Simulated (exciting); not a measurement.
# F K-edge absorption of PbF2 (Fluorocronite), all-electron BSE

Wanted: the near-edge spectrum and the bound core excitons at the F K edge of PbF2 (Fluorocronite).

Calculated with exciting sodium; X-ray absorption, core-level Bethe-Salpeter equation, exchange and statically screened direct term, Tamm-Dancoff, all-electron LAPW+lo PBEsol.

The database entry behind the starting cell differs from later determinations by our own check (0.1 to 0.3 % short, probably kX units), so it need not match the best structure at ambient conditions.

## (1) The starting structure

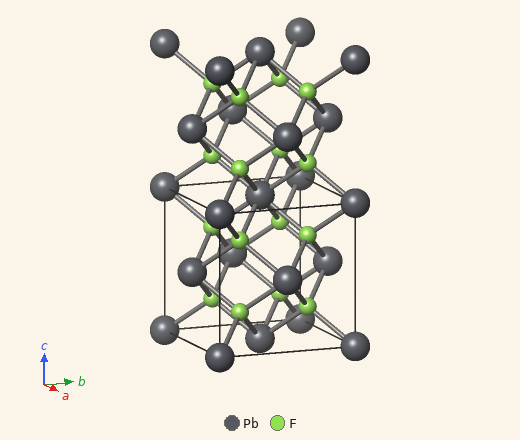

The starting structure, seen slightly off an axis (lead dark grey, fluorine green). 1×1×2 cells are drawn. This picture shows the conventional cell, with its axes. Some periodic images of atoms are drawn too.

Structure file:

```
Pb F
1.0
     0.00000    2.96366    2.96366
     2.96366    0.00000    2.96366
     2.96366    2.96366    0.00000
Pb F
1 2
Direct
  0.00000 0.00000 0.00000
  0.75000 0.75000 0.75000
  0.25000 0.25000 0.25000
```

Differences between curves are given as r.m.s. difference over r.m.s. height.

## (2) Ground state

The species files are the program's own, with muffin-tin radii set in the input.

File input.xml:

```
<input>
  <title>PbF2</title>
  <structure speciespath="." autormt="false" epslat="1.0e-5">
    <crystal>
      <basevect>0.0000000000 5.6005057255 5.6005057255</basevect>
      <basevect>5.6005057255 0.0000000000 5.6005057255</basevect>
      <basevect>5.6005057255 5.6005057255 0.0000000000</basevect>
    </crystal>
    <species speciesfile="Pb.xml" rmt="2.300">
      <atom coord="0.0000000000 0.0000000000 0.0000000000"/>
    </species>
    <species speciesfile="F.xml" rmt="2.300">
      <atom coord="0.7500000000 0.7500000000 0.7500000000"/>
      <atom coord="0.2500000000 0.2500000000 0.2500000000"/>
    </species>
  </structure>
  <groundstate do="fromscratch" xctype="GGA_PBE_SOL" ngridk="4 4 4" rgkmax="7" gmaxvr="14" nempty="8" swidth="0.001" maxscl="100" epsengy="1e-5"/>
</input>
```

On the command line:

```bash
$ OMP_NUM_THREADS=1 mpirun -n 2 exciting
```

What it wrote:

```text
EXCITING SODIUM started
********************************************************************************
* Ground-state run starting from atomic densities                              *
********************************************************************************
+ Starting initialization                                                      +
 Lattice vectors (cartesian) :
      0.0000000000      5.6005057255      5.6005057255
      5.6005057255      0.0000000000      5.6005057255
      5.6005057255      5.6005057255      0.0000000000
 Reciprocal lattice vectors (cartesian) :
     -0.5609480300      0.5609480300      0.5609480300
      0.5609480300     -0.5609480300      0.5609480300
      0.5609480300      0.5609480300     -0.5609480300
 Unit cell volume                           :     351.3271659038
 Brillouin zone volume                      :       0.7060376695
 Species :    1 (Pb)
     parameters loaded from                 :    Pb.xml
     name                                   :    lead
     nuclear charge                         :     -82.00000000
     electronic charge                      :      82.00000000
     atomic mass                            :  377702.49410000
     muffin-tin radius                      :       2.30000000
     # of radial points in muffin-tin       :     600
     atomic positions (lattice) :
       1 :   0.00000000  0.00000000  0.00000000
 Species :    2 (F)
     parameters loaded from                 :    F.xml
     name                                   :    fluorine
     nuclear charge                         :      -9.00000000
     electronic charge                      :       9.00000000
     atomic mass                            :   34631.97043000
     muffin-tin radius                      :       2.30000000
     # of radial points in muffin-tin       :     250
     atomic positions (lattice) :
       1 :   0.75000000  0.75000000  0.75000000
       2 :   0.25000000  0.25000000  0.25000000
 Total number of atoms per unit cell        :       3
 Spin treatment                             :    spin-unpolarised
 Number of Bravais lattice symmetries       :      48
 Number of crystal symmetries               :      48
 k-point grid                               :       4    4    4
 Total number of k-points                   :       8
 k-point set is reduced with crystal symmetries
 R^MT_min * |G+k|_max (rgkmax)              :       7.00000000
 Species with R^MT_min                      :       1 (Pb)
 Maximum |G+k| for APW functions            :       3.04347826
 Maximum |G| for potential and density      :      14.00000000
 G-vector grid sizes                        :      36    36    36
 Total number of G-vectors                  :   16361
 Maximum angular momentum used for
     APW functions                          :       8
     computing H and O matrix elements      :       8
     potential and density                  :       8
     inner part of muffin-tin               :       2
 Total nuclear charge                       :    -100.00000000
 Total electronic charge                    :     100.00000000
 Total core charge                          :      72.00000000
 Total valence charge                       :      28.00000000
 Number of empty states                     :       8
 Total number of valence states             :      23
 Maximum Hamiltonian size                   :     200
 Maximum number of plane-waves              :     176
 Total number of local-orbitals             :      24
 Exchange-correlation type                  :      22
     PBEsol, Phys. Rev. Lett. 100, 136406 (2008)
     Generalised gradient approximation (GGA)
 Smearing scheme                            :    Gaussian
 Smearing width                             :       0.00100000
 Using multisecant Broyden potential mixing
+ Ending initialization                                                        +
********************************************************************************
* Groundstate module started                                                   *
********************************************************************************
 Output level for this task is set to normal
+ Self-consistent loop started                                                 +
 Density and potential initialised from atomic data
+ SCF iteration number :    1                                                  +
 Total energy                               :    -21116.44821068
 _______________________________________________________________
 Fermi energy                               :         0.09493839
 Kinetic energy                             :     24567.85196665
 Coulomb energy                             :    -45278.98417327
 Exchange energy                            :      -398.93533950
 Correlation energy                         :        -6.38066456
 DOS at Fermi energy (states/Ha/cell)       :         0.00000000
 Electron charges :
     core                                   :        72.00000000
     core leakage                           :         0.01250344
     valence                                :        28.00000000
     interstitial                           :         2.00208193
     charge in muffin-tin spheres :
                  atom     1    Pb          :        78.78508981
                  atom     2     F          :         9.60641413
                  atom     3     F          :         9.60641413
     total charge in muffin-tins            :        97.99791807
     total charge                           :       100.00000000
 Estimated fundamental gap                  :         0.19967540
        valence-band maximum at    8      0.7500  0.5000  0.2500
     conduction-band minimum at    7      0.5000  0.5000  0.0000
[... further iterations ...]
| Convergence targets achieved. Performing final SCF iteration                 +
 Total energy                               :    -21122.32732558
 _______________________________________________________________
 Fermi energy                               :         0.09897708
 Kinetic energy                             :     24559.63314606
 Coulomb energy                             :    -45277.11790991
 Exchange energy                            :      -398.46260718
 Correlation energy                         :        -6.37995455
 DOS at Fermi energy (states/Ha/cell)       :         0.00000000
 Electron charges :
     core                                   :        72.00000000
     core leakage                           :         0.01226813
     valence                                :        28.00000000
     interstitial                           :         2.28501327
     charge in muffin-tin spheres :
                  atom     1    Pb          :        78.94982898
                  atom     2     F          :         9.38257888
                  atom     3     F          :         9.38257888
     total charge in muffin-tins            :        97.71498673
     total charge                           :       100.00000000
 Estimated fundamental gap                  :         0.15771793
        valence-band maximum at    8      0.7500  0.5000  0.2500
     conduction-band minimum at    7      0.5000  0.5000  0.0000
+ Self-consistent loop stopped                                                 +
 STATE.OUT is written
********************************************************************************
* Groundstate module stopped                                                   *
********************************************************************************
 Total time spent (seconds)                 :        20.54
- CAUTION! Warnings have been written in file WARNING.OUT !                    -
| EXCITING SODIUM stopped                                                      =
```

Elapsed: 22 s, on 2 MPI ranks of Arm Neoverse V1, shared host.

The warnings file holds hints only, no warning.

The mesh shows a gap of 4.29 eV. Core levels (Dirac, from the valence top):

```csv
atom,level,energy (eV)
F,1s1/2,-650.4
```

## (3) A richer basis for the empty states

Each species file gets more local orbitals, built from u and its energy derivative at 0.15 Ha and u at 0.9 Ha.

input.xml is that of step 2.

File SPECIES.xml, added lines:

```
<lo l="L">  <!-- L = 0, 1, 2, and 3 from Cs on -->
  <wf matchingOrder="0" trialEnergy="0.1500" searchE="false"/>
  <wf matchingOrder="1" trialEnergy="0.1500" searchE="false"/>
  <wf matchingOrder="0" trialEnergy="0.9000" searchE="false"/>
</lo>
```

On the command line:

```bash
$ OMP_NUM_THREADS=1 mpirun -n 2 exciting
```

What it wrote:

```text
EXCITING SODIUM started
********************************************************************************
* Ground-state run starting from atomic densities                              *
********************************************************************************
+ Starting initialization                                                      +
[... lattice and species ...]
 Spin treatment                             :    spin-unpolarised
 Number of Bravais lattice symmetries       :      48
[...]
+ Self-consistent loop stopped                                                 +
 STATE.OUT is written
********************************************************************************
* Groundstate module stopped                                                   *
********************************************************************************
 Total time spent (seconds)                 :        22.78
- CAUTION! Warnings have been written in file WARNING.OUT !                    -
| EXCITING SODIUM stopped                                                      =
[key lines of the parts left out:]
Total energy                               :    -21122.32863327
Fermi energy                               :         0.09969313
```

Wall time 24 s (2 MPI ranks).

Against the first ground state the total energy moves by -12 meV an atom and the gap by -0.01 eV.

(Part 1 of 2 ends here.)

[Banner, clock and machine lines of the logs are left out without a mark of their own.]

[Logs are printed without paths, hosts, clocks, repeated set-up lines and the standing remarks that a program may print on its own settings, such as how far it seeks lower states.]

[Hosts, paths, dates, database ids (printed as entryN), source tags and the programs' standing remarks are cut or masked in the printed files.]
